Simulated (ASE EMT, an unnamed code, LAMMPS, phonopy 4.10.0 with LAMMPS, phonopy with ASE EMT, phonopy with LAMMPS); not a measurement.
# AlCu (Pm-3m): interatomic potentials against DFT phonons, part 2 of 5

Aim: how well do published interatomic potentials give the phonons of AlCu (Pm-3m)?

unnamed code; DFT LDA, scalar-relativistic, plane waves, PAW (first level; the others are named where they enter).

So far. Step 4 (Tight relaxation): The pressure is down to 1.3e-5 GPa, small enough for phonons. Step 5 (Linear response in the unnamed code): The lowest mode on the 3×3×3 mesh, acoustic ones at Γ apart, is imaginary, 11i cm⁻¹.

### Step 6. Relaxing the cell, LAMMPS angular-dependent potential (AlCu)

A level has its own equilibrium cell, which is sought here; levels that aren't relaxed below take the first one's cell. A fitted potential has no electrons, so forces cost next to nothing and the supercell can be larger; its curvature is only as good as its fit.

This step: angular-dependent potential (AlCu) interatomic potential (LAMMPS 22 Jul 2025).

The input, relax.py:

```python
import os
import numpy as np
from ase.io import read, write
from ase.calculators.lammpslib import LAMMPSlib
from ase.constraints import FixSymmetry
from ase.optimize import BFGS
from ase.filters import FrechetCellFilter

def calculator(label):
    return LAMMPSlib(lmpcmds=['pair_style adp', 'pair_coeff * * AlCu.adp Al Cu'],
                     atom_types={'Al': 1, 'Cu': 2}, lammps_header=['units metal', 'atom_style atomic', 'atom_modify map array sort 0 0'], log_file=label + '.lammps', keep_alive=True)

atoms = read('POSCAR')
atoms.set_constraint(FixSymmetry(atoms, symprec=1e-3))
atoms.calc = calculator('relax')
opt = BFGS(FrechetCellFilter(atoms), trajectory='relax.traj')
if not opt.run(fmax=0.002, steps=80):
    raise RuntimeError('relaxation not converged')
print('cell', atoms.cell.cellpar().round(4), 'volume per atom', round(atoms.get_volume() / len(atoms), 4))
```

The input, POSCAR:

```
Al Cu
 1.0000000000000000
     2.9224858520123549   -0.0000000000000000    0.0000000000000000
    -0.0000000000000000    2.9224858520123549    0.0000000000000000
     0.0000000000000000    0.0000000000000000    2.9224858520123549
 Al  Cu 
   1   1
Direct
  0.0000000000000000  0.0000000000000000 -0.0000000000000000
  0.5000000000000000  0.5000000000000000  0.5000000000000000
```

The run is started by

```bash
$ python relax.py
```

The log of the run:

```text
[clock times left out]
Step          Energy          fmax
BFGS:    0       -8.054733        1.361125
BFGS:    1       -8.121016        0.907031
BFGS:    2       -8.170234        0.081154
BFGS:    3       -8.170601        0.004422
BFGS:    4       -8.170602        0.000021
cell [ 2.8428  2.8428  2.8428 90.     90.     90.    ] volume per atom 11.4876
```

The steps of the relaxation:

| step | energy less that of the first step (eV) | volume (Å³) |
| --- | --- | --- |
| 1 | 0.0000 | 24.96 |
| 2 | -0.0663 | 24.24 |
| 3 | -0.1155 | 22.87 |
| 4 | -0.1159 | 22.98 |
| 5 | -0.1159 | 22.98 |

| conventional cell, symmetrised | before | after | change |
| --- | --- | --- | --- |
| a (Å) | 2.922 | 2.843 | -2.7 % |
| b (Å) | 2.922 | 2.843 | -2.7 % |
| c (Å) | 2.922 | 2.843 | -2.7 % |
| volume (Å³/atom) | 12.48 | 11.49 | -8.0 % |

Final coordinates:

```
Al Cu
1.0
     2.84284    0.00000    0.00000
     0.00000    2.84284    0.00000
     0.00000    0.00000    2.84284
Al Cu
1 1
Direct
  0.00000 0.00000 0.00000
  0.50000 0.50000 0.50000
```

Numbers from this step:

```yaml
volume_per_atom: 11.49 Å³
```

Its volume is 8.0 % below that of the first level.

### Step 7. Displaced cells, LAMMPS angular-dependent potential (AlCu) (own cell)

Moving one atom of a 4×4×4 supercell by 0.03 Å and reading all forces gives a row of force constants; symmetry keeps the number of cells small.

The input, forces.py:

```python
import os
import numpy as np
from ase.io import read, write
from ase.calculators.lammpslib import LAMMPSlib
from glob import glob

def calculator(label):
    return LAMMPSlib(lmpcmds=['pair_style adp', 'pair_coeff * * AlCu.adp Al Cu'],
                     atom_types={'Al': 1, 'Cu': 2}, lammps_header=['units metal', 'atom_style atomic', 'atom_modify map array sort 0 0'], log_file=label + '.lammps', keep_alive=True)

forces = []
for name in sorted(glob('POSCAR-*')):
    atoms = read(name, format='vasp')
    atoms.calc = calculator(name.replace('POSCAR', 'disp'))
    forces.append(atoms.get_forces())
    print(name, 'energy', round(atoms.get_potential_energy(), 6), 'eV  largest force', round(float(abs(forces[-1]).max()), 5), 'eV/A', flush=True)
np.save('forces.npy', np.array(forces))
```

The input, POSCAR:

```
Al Cu
 1.0000000000000000
     2.8428435999999992    0.0000000000000000    0.0000000000000000
     0.0000000000000000    2.8428435999999992    0.0000000000000000
     0.0000000000000000    0.0000000000000000    2.8428435999999992
 Al  Cu 
   1   1
Direct
  0.0000000000000000  0.0000000000000000  0.0000000000000000
  0.5000000000000000  0.5000000000000000  0.5000000000000000
```

The input, displace.py:

```python
import phonopy
from phonopy.interface.calculator import read_crystal_structure, write_supercells_with_displacements

cell, info = read_crystal_structure('POSCAR', interface_mode='vasp')
ph = phonopy.Phonopy(cell, supercell_matrix=[4, 4, 4], primitive_matrix='P')
ph.generate_displacements(distance=0.03)
write_supercells_with_displacements('vasp', ph.supercell, ph.supercells_with_displacements)
ph.save('phonopy_disp.yaml')
print(len(ph.supercells_with_displacements), 'displaced supercells of', len(ph.supercell), 'atoms')
```

The run is started by

```bash
$ python displace.py
$ python forces.py
```

The log of the run:

```text
POSCAR-001 energy -522.912102 eV  largest force 0.42685 eV/A
POSCAR-002 energy -522.912991 eV  largest force 0.36764 eV/A
```

The largest force components lie between 0.37 and 0.43 eV/Å.

### Step 8. Force constants by phonopy, LAMMPS angular-dependent potential (AlCu) (own cell)

Forces over shifts give the constants, symmetry fills in the rest, and the drift of the forces is removed so that the acoustic modes vanish at Γ. Only wavevectors that fit the supercell are exact.

The input, phonons.py:

```python
import numpy as np
import phonopy

ph = phonopy.load('phonopy_disp.yaml', produce_fc=False, is_nac=False)
f = np.load('forces.npy')
ph.forces = f - f.mean(axis=1, keepdims=True)
ph.produce_force_constants()
ph.symmetrize_force_constants()
ph.run_mesh([4, 4, 4], is_gamma_center=True)
for q, w, x in zip(ph.mesh.qpoints, ph.mesh.weights, ph.mesh.frequencies):
    print('q', np.round(q, 4), 'weight', w, 'THz', np.round(x, 3))
ph.run_mesh([15, 15, 15], is_gamma_center=True)
ph.run_thermal_properties(temperatures=[100, 300], cutoff_frequency=0.05)
for t, F, S, C in zip(*ph.thermal_properties.thermal_properties):
    print(f'T {t:.0f} K  F {F:.3f} kJ/mol  S {S:.3f} J/K/mol  Cv {C:.3f} J/K/mol')
```

The run is started by

```bash
$ python phonons.py
```

The log of the run:

```text
q [0. 0. 0.] weight 1 THz [ 0.     0.     0.    12.093 12.093 12.093]
q [0.25 0.   0.  ] weight 6 THz [ 4.221  4.221  5.378 11.352 11.352 12.185]
q [-0.5  0.   0. ] weight 3 THz [ 6.562  6.562  7.058 10.317 10.317 12.708]
q [0.25 0.25 0.  ] weight 12 THz [ 3.452  5.376  6.827 10.867 11.523 12.854]
q [-0.5   0.25  0.  ] weight 12 THz [ 5.174  5.353  6.573 10.32  12.252 13.28 ]
q [-0.5 -0.5  0. ] weight 3 THz [ 4.192  4.192  6.532 10.251 13.649 13.649]
q [0.25 0.25 0.25] weight 8 THz [ 5.209  5.209  6.152 11.862 12.145 12.145]
q [-0.5   0.25  0.25] weight 12 THz [ 5.278  5.352  6.826 11.035 12.283 13.182]
q [-0.5  -0.5   0.25] weight 6 THz [ 5.717  5.717  6.878 11.168 13.06  13.06 ]
q [-0.5 -0.5 -0.5] weight 1 THz [ 7.318  7.318  7.318 12.441 12.441 12.441]
T 100 K  F 10.236 kJ/mol  S 8.186 J/K/mol  Cv 17.123 J/K/mol
T 300 K  F 5.083 kJ/mol  S 41.829 J/K/mol  Cv 41.849 J/K/mol
```

Numbers from this step:

* share of modes beyond 3i cm⁻¹ on the dense interpolated mesh: 0
* mean frequency: 291.7 cm⁻¹
* Debye temperature (second moment): 581 K
* logarithmic mean frequency: 267.2 cm⁻¹
* lowest frequency on the path: 0 cm⁻¹
* highest optical zone-centre mode (no LO-TO term): 403.4 cm⁻¹
* lowest optical zone-centre mode: 403.4 cm⁻¹
* lowest mode on the q mesh (acoustic ones at the zone centre apart): 115.2 cm⁻¹
* zero-point energy per atom: 54.25 meV
* heat capacity at 300 K: 20.93 J/(mol atoms K)
* vibrational entropy at 300 K: 20.93 J/(mol atoms K)

No LO-TO term; unit eigenvectors of the mass-weighted matrix. The modes at Γ (shares of kinetic energy by element, %):

| mode | frequency (cm⁻¹) | symmetry | Al % | Cu % |
| --- | --- | --- | --- | --- |
| 1 | 0.0 | T1u | 30 | 70 |
| 2 | 0.0 | T1u | 30 | 70 |
| 3 | 0.0 | T1u | 30 | 70 |
| 4 | 403.4 | T1u | 70 | 30 |
| 5 | 403.4 | T1u | 70 | 30 |
| 6 | 403.4 | T1u | 70 | 30 |

Frequencies (cm⁻¹) at each irreducible wavevector; negative means imaginary. Frequencies by wavevector:

| q (fractions) | star | mode 1 | mode 2 | mode 3 | mode 4 | mode 5 | mode 6 |
| --- | --- | --- | --- | --- | --- | --- | --- |
| 0 0 0 | 1 | 0 | 0 | 0 | 403.4 | 403.4 | 403.4 |
| 0.25 0 0 | 6 | 140.8 | 140.8 | 179.4 | 378.6 | 378.6 | 406.4 |
| -0.5 0 0 | 3 | 218.9 | 218.9 | 235.4 | 344.1 | 344.1 | 423.9 |
| 0.25 0.25 0 | 12 | 115.2 | 179.3 | 227.7 | 362.5 | 384.4 | 428.8 |
| -0.5 0.25 0 | 12 | 172.6 | 178.6 | 219.2 | 344.2 | 408.7 | 443 |
| -0.5 -0.5 0 | 3 | 139.8 | 139.8 | 217.9 | 341.9 | 455.3 | 455.3 |
| 0.25 0.25 0.25 | 8 | 173.8 | 173.8 | 205.2 | 395.7 | 405.1 | 405.1 |
| -0.5 0.25 0.25 | 12 | 176 | 178.5 | 227.7 | 368.1 | 409.7 | 439.7 |
| -0.5 -0.5 0.25 | 6 | 190.7 | 190.7 | 229.4 | 372.5 | 435.6 | 435.6 |
| -0.5 -0.5 -0.5 | 1 | 244.1 | 244.1 | 244.1 | 415 | 415 | 415 |

Phonopy, no LO-TO term. The phonon branches at the labelled points (cm⁻¹):

| point | branch 1 | branch 2 | branch 3 | branch 4 | branch 5 | branch 6 |
| --- | --- | --- | --- | --- | --- | --- |
| Γ | 0 | 0 | 0 | 403 | 403 | 403 |
| X | 219 | 219 | 235 | 344 | 344 | 424 |
| M | 140 | 140 | 218 | 342 | 455 | 455 |
| Γ | 0 | 0 | 0 | 403 | 403 | 403 |
| R | 244 | 244 | 244 | 415 | 415 | 415 |
| X | 219 | 219 | 235 | 344 | 344 | 424 |
| jump to R | 244 | 244 | 244 | 415 | 415 | 415 |
| M | 140 | 140 | 218 | 342 | 455 | 455 |

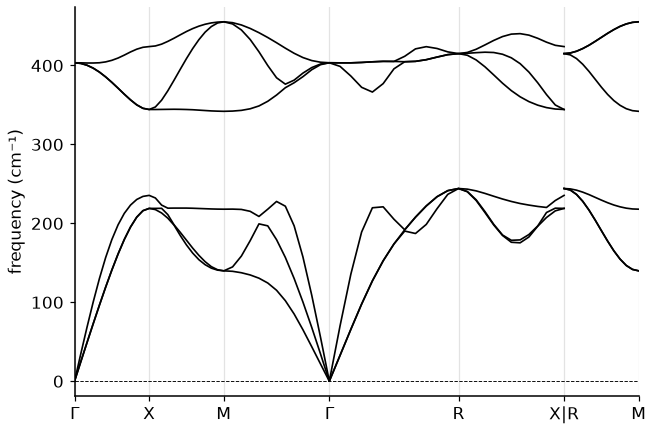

Phonon branches along the path.

The phonon density of states has structure finer than the step of the table below, so its rows give means over 25 cm⁻¹, whole bins alone (the curve runs from -10 to 478 cm⁻¹). Peaks (cm⁻¹: height): Al 177.4: 0.00469, 349.5: 0.0259, 367.9: 0.0279, 429.3: 0.0339; Cu 220.4: 0.0513.

Phonopy on the run's constants, 19x19x19 mesh, Gaussian sigma 3.5 cm-1. The phonon density of states by wavenumber; means over each step; values in 1/cm⁻¹/cell:

| wavenumber (cm⁻¹) | Al | Cu |
| --- | --- | --- |
| 25 | 4.7e-5 | 1.1e-4 |
| 50 | 1.9e-4 | 4.6e-4 |
| 75 | 4.4e-4 | 0.00116 |
| 100 | 7.9e-4 | 0.00225 |
| 125 | 0.00166 | 0.00552 |
| 150 | 0.00370 | 0.0149 |
| 175 | 0.00428 | 0.0226 |
| 200 | 0.00279 | 0.0253 |
| 225 | 7.9e-4 | 0.0319 |
| 250 | 7.0e-6 | 0.00109 |
| 275 | 0 | 0 |
| 300 | 0 | 0 |
| 325 | 1.6e-4 | 9.2e-7 |
| 350 | 0.0195 | 8.5e-4 |
| 375 | 0.0239 | 0.00271 |
| 400 | 0.0180 | 0.00334 |
| 425 | 0.0310 | 0.00531 |
| 450 | 0.0128 | 0.00248 |

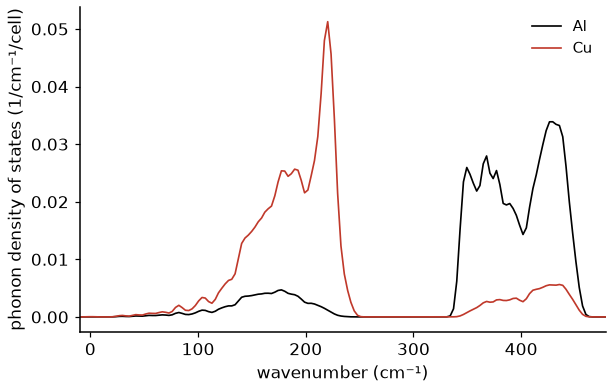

Phonon density of states against wavenumber.

Harmonic thermodynamic functions per atom, summed by phonopy over a mesh off the zone centre; melting is ignored. Thermodynamic functions:

| T (K) | F_vib (meV/atom) | S (J/mol-atom/K) | C_V (J/mol-atom/K) |
| --- | --- | --- | --- |
| 0 | 54.25 | 0 | 0 |
| 50 | 54.18 | 0.652 | 2.141 |
| 100 | 53.04 | 4.103 | 8.565 |
| 200 | 44.1 | 13.12 | 17.3 |
| 300 | 26.31 | 20.93 | 20.93 |
| 400 | 1.26 | 27.2 | 22.53 |
| 500 | -29.67 | 32.32 | 23.35 |
| 600 | -65.46 | 36.62 | 23.82 |
| 700 | -105.4 | 40.32 | 24.11 |
| 800 | -148.9 | 43.55 | 24.3 |
| 900 | -195.5 | 46.42 | 24.43 |
| 1000 | -245 | 49 | 24.53 |

The highest optical mode at Γ goes from 259 cm⁻¹ in the first level to 403 cm⁻¹, in a cell 8.0 % smaller.

### Step 9. Side by side: unnamed-code LDA and LAMMPS angular-dependent potential (AlCu) (own cell)

Both runs label their modes, so like is set beside like.

Numbers from this step:

```
root-mean-square difference             : 144.8 cm⁻¹
largest difference                      : 144.8 cm⁻¹
root-mean-square difference on the path : 104.8 cm⁻¹
largest difference on the path          : 156.1 cm⁻¹
```

Optical modes, paired by symmetry label. Frequencies side by side, by row:

| q (reciprocal lattice) | mode | unnamed-code LDA (cm⁻¹) | LAMMPS angular-dependent potential (AlCu) (own cell) (cm⁻¹) |
| --- | --- | --- | --- |
| 0 0 0 | 4 | 258.6 | 403.4 |
| 0 0 0 | 5 | 258.6 | 403.4 |
| 0 0 0 | 6 | 258.6 | 403.4 |

Lines: unnamed-code LDA. Phonon branches along the path, in cm⁻¹:

| point | branch 1 | branch 2 | branch 3 | branch 4 | branch 5 | branch 6 |
| --- | --- | --- | --- | --- | --- | --- |
| Γ | 0 | 0 | 0 | 259 | 259 | 259 |
| X | 133 | 133 | 158 | 235 | 235 | 336 |
| M | 59 | 59 | 160 | 243 | 328 | 328 |
| Γ | 0 | 0 | 0 | 259 | 259 | 259 |
| R | 109 | 109 | 109 | 289 | 289 | 289 |
| X | 133 | 133 | 158 | 235 | 235 | 336 |
| R | 109 | 109 | 109 | 289 | 289 | 289 |
| M | 59 | 59 | 160 | 243 | 328 | 328 |

The same for LAMMPS angular-dependent potential (AlCu) (own cell):

(Unchanged from step 8.)

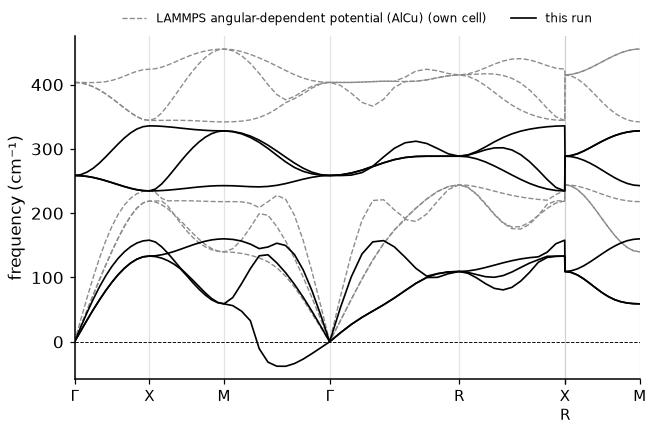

Phonon branches along the path; dashed: LAMMPS angular-dependent potential (AlCu) (own cell).

Differences on the mesh leave out the acoustic modes at Γ and count each listed wavevector once.

The two meshes share Γ alone, where the optical modes differ by 144.8 cm⁻¹ at most.

### Step 10. Quasi-harmonic step, LAMMPS angular-dependent potential (AlCu) (own cell)

Phonon frequencies change with the volume, most of them softening as the cell grows, which shifts the minimum of the free energy with temperature; eight volumes from 97 to 107.5 % of the relaxed one are tried.

The input, qha.py:

```python
import os
import numpy as np
from ase.io import read, write
from ase.calculators.lammpslib import LAMMPSlib
import json
from ase import Atoms
from ase.constraints import FixSymmetry
from ase.filters import FrechetCellFilter
from ase.optimize import BFGS
from phonopy import Phonopy, PhonopyQHA
from phonopy.structure.atoms import PhonopyAtoms

def calculator(label):
    return LAMMPSlib(lmpcmds=['pair_style adp', 'pair_coeff * * AlCu.adp Al Cu'],
                     atom_types={'Al': 1, 'Cu': 2}, lammps_header=['units metal', 'atom_style atomic', 'atom_modify map array sort 0 0'], log_file=label + '.lammps', keep_alive=True)

def forces_on(cells, stem):
    out = []
    for i, c in enumerate(cells):
        if c is None:
            out.append(np.zeros((natoms, 3)))
            continue
        atoms = Atoms(c.symbols, cell=c.cell, scaled_positions=c.scaled_positions, pbc=True)
        atoms.calc = calculator(stem)
        f = atoms.get_forces()
        out.append(f - f.mean(axis=0))
    return np.array(out)

S = [4, 4, 4]
start = read('POSCAR')
n, natoms = len(start), len(start) * 64
temperatures = np.arange(0, 1011, 10.0)
volumes, energies, F, entropy, cv, top = [], [], [], [], [], []
for x in [0.97, 0.985, 1.0, 1.015, 1.03, 1.045, 1.06, 1.075]:
    atoms = start.repeat(S)
    atoms.set_cell(atoms.cell * x ** (1 / 3), scale_atoms=True)
    atoms.calc = calculator('static')
    energy = atoms.get_potential_energy()
    cell = atoms.cell[:] / np.array(S)[:, None]
    unit = PhonopyAtoms(symbols=start.get_chemical_symbols(), cell=cell, positions=atoms.positions[:n])
    ph = Phonopy(unit, supercell_matrix=S, primitive_matrix='P', symprec=1e-4)
    ph.generate_displacements(distance=0.02)
    ph.forces = forces_on(ph.supercells_with_displacements, 'disp')
    ph.produce_force_constants()
    ph.symmetrize_force_constants()
    ph.run_mesh([14, 14, 14])
    low, high = ph.mesh.frequencies.min(), ph.mesh.frequencies.max()
    print(f'V/V0 {x:.3f}  E {energy / 64:.6f} eV  lowest {low:.3f} THz  highest {high:.3f} THz', flush=True)
    if low < -0.05:
        continue
    ph.run_thermal_properties(temperatures=temperatures)
    d = ph.get_thermal_properties_dict()
    volumes.append(atoms.get_volume() / 64)
    energies.append(energy / 64)
    F.append(d['free_energy'])
    entropy.append(d['entropy'])
    cv.append(d['heat_capacity'])
    top.append(high)
if len(volumes) < 5:
    raise RuntimeError('too few stable volumes for a fit')
qha = PhonopyQHA(volumes=volumes, electronic_energies=energies, temperatures=temperatures, free_energy=np.array(F).T,
                 cv=np.array(cv).T, entropy=np.array(entropy).T, eos='vinet', t_max=1000)
print('static bulk modulus', round(qha.bulk_modulus * 160.2177, 2), 'GPa')
rows = list(zip(temperatures, qha.volume_temperature, qha.thermal_expansion, qha.bulk_modulus_temperature, qha.heat_capacity_P_numerical, qha.gruneisen_temperature))
for t, v, a, b, cp, g in rows[::10]:
    print(f'T {t:5.0f} K  V {v:9.4f} A^3  alpha_V {a * 1e6:8.3f} 1e-6/K  B {b:8.2f} GPa  Cp {cp:8.3f} J/K/mol  gamma {g:7.3f}')
json.dump(dict(rows=np.array(rows).tolist(), volumes=volumes, energies=energies, top=top, b0=qha.bulk_modulus * 160.2177), open('qha.json', 'w'))
```

POSCAR is that of step 7.

The run is started by

```bash
$ python qha.py
```

The log of the run:

```text
V/V0 0.970  E -8.153735 eV  lowest 0.825 THz  highest 14.479 THz
V/V0 0.985  E -8.166492 eV  lowest 0.835 THz  highest 14.060 THz
V/V0 1.000  E -8.170602 eV  lowest 0.843 THz  highest 13.614 THz
V/V0 1.015  E -8.166694 eV  lowest 0.854 THz  highest 13.152 THz
V/V0 1.030  E -8.155351 eV  lowest 0.869 THz  highest 12.679 THz
V/V0 1.045  E -8.137104 eV  lowest 0.886 THz  highest 12.194 THz
V/V0 1.060  E -8.112438 eV  lowest 0.905 THz  highest 11.696 THz
V/V0 1.075  E -8.081802 eV  lowest 0.926 THz  highest 11.183 THz
static bulk modulus 248.3 GPa
T     0 K  V   23.1073 A^3  alpha_V    0.000 1e-6/K  B   238.64 GPa  Cp    0.000 J/K/mol  gamma   0.000
T   100 K  V   23.1107 A^3  alpha_V    5.805 1e-6/K  B   237.84 GPa  Cp   17.348 J/K/mol  gamma   1.107
T   200 K  V   23.1370 A^3  alpha_V   15.896 1e-6/K  B   234.20 GPa  Cp   35.056 J/K/mol  gamma   1.486
T   300 K  V   23.1804 A^3  alpha_V   20.964 1e-6/K  B   229.24 GPa  Cp   42.515 J/K/mol  gamma   1.594
T   400 K  V   23.2326 A^3  alpha_V   23.860 1e-6/K  B   223.75 GPa  Cp   45.971 J/K/mol  gamma   1.650
T   500 K  V   23.2906 A^3  alpha_V   25.957 1e-6/K  B   217.97 GPa  Cp   47.896 J/K/mol  gamma   1.693
T   600 K  V   23.3533 A^3  alpha_V   27.756 1e-6/K  B   211.99 GPa  Cp   49.157 J/K/mol  gamma   1.732
T   700 K  V   23.4202 A^3  alpha_V   29.472 1e-6/K  B   205.83 GPa  Cp   50.107 J/K/mol  gamma   1.770
T   800 K  V   23.4914 A^3  alpha_V   31.208 1e-6/K  B   199.50 GPa  Cp   50.911 J/K/mol  gamma   1.808
T   900 K  V   23.5669 A^3  alpha_V   33.033 1e-6/K  B   193.02 GPa  Cp   51.655 J/K/mol  gamma   1.848
T  1000 K  V   23.6472 A^3  alpha_V   34.996 1e-6/K  B   186.37 GPa  Cp   52.404 J/K/mol  gamma   1.890
```

Worked out from the results:

* volume expansion coefficient at 300 K: 20.96 1e-6/K
* thermodynamic Grüneisen parameter at 300 K: 1.594
* bulk modulus at 300 K: 229.2 GPa
* static bulk modulus: 248.3 GPa

Volumes computed:

| volume (Å³/atom) | static energy less the lowest (meV/atom) | highest mode on the 14³ mesh (cm⁻¹) |
| --- | --- | --- |
| 11.14 | 8.43 | 483 |
| 11.32 | 2.06 | 469 |
| 11.49 | 0 | 454.1 |
| 11.66 | 1.95 | 438.7 |
| 11.83 | 7.63 | 422.9 |
| 12 | 16.75 | 406.7 |
| 12.18 | 29.08 | 390.1 |
| 12.35 | 44.4 | 373 |

Quasi-harmonic results:

| T (K) | volume (Å³/atom) | alpha_V (1e-6/K) | B (GPa) | C_P (J/mol-atom/K) | Grueneisen parameter |
| --- | --- | --- | --- | --- | --- |
| 0 | 11.55 | 0 | 238.6 | 0 | – |
| 100 | 11.56 | 5.81 | 237.8 | 8.674 | 1.107 |
| 200 | 11.57 | 15.9 | 234.2 | 17.53 | 1.486 |
| 300 | 11.59 | 20.96 | 229.2 | 21.26 | 1.594 |
| 400 | 11.62 | 23.86 | 223.8 | 22.98 | 1.65 |
| 500 | 11.65 | 25.96 | 218 | 23.95 | 1.693 |
| 600 | 11.68 | 27.76 | 212 | 24.58 | 1.732 |
| 700 | 11.71 | 29.47 | 205.8 | 25.05 | 1.77 |
| 800 | 11.75 | 31.21 | 199.5 | 25.45 | 1.808 |
| 900 | 11.78 | 33.03 | 193 | 25.83 | 1.848 |
| 1000 | 11.82 | 35 | 186.4 | 26.2 | 1.89 |

Quasi-harmonic, Vinet fit. Volume expansion coefficient against temperature:

| temperature (K) | volume expansion coefficient (1e-6/K) |
| --- | --- |
| 0 | 0 |
| 50 | 0.572 |
| 100 | 5.80 |
| 150 | 11.6 |
| 200 | 15.9 |
| 250 | 18.9 |
| 300 | 21.0 |
| 350 | 22.6 |
| 400 | 23.9 |
| 450 | 25.0 |
| 500 | 26.0 |
| 550 | 26.9 |
| 600 | 27.8 |
| 650 | 28.6 |
| 700 | 29.5 |
| 750 | 30.3 |
| 800 | 31.2 |
| 850 | 32.1 |
| 900 | 33.0 |
| 950 | 34.0 |
| 1000 | 35.0 |

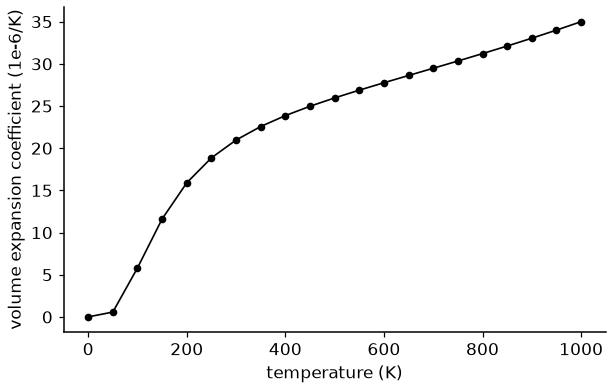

Volume expansion coefficient against temperature.

At 300 K the volume expansion is 20.96 × 10⁻⁶ K⁻¹, with a Grüneisen parameter of 1.6; zero-point motion and heat have moved the bulk modulus from 248.3 to 229.2 GPa.

[end of part 2 of 5]

[Host names and launcher messages were left out of these logs when they were recorded.]

[Logs are printed without paths, hosts, clocks, repeated set-up lines and the standing remarks that a program may print on its own settings, such as how far it seeks lower states.]

[Hosts, paths, dates, database ids (printed as entryN), source tags and the programs' standing remarks are cut or masked in the printed files.]
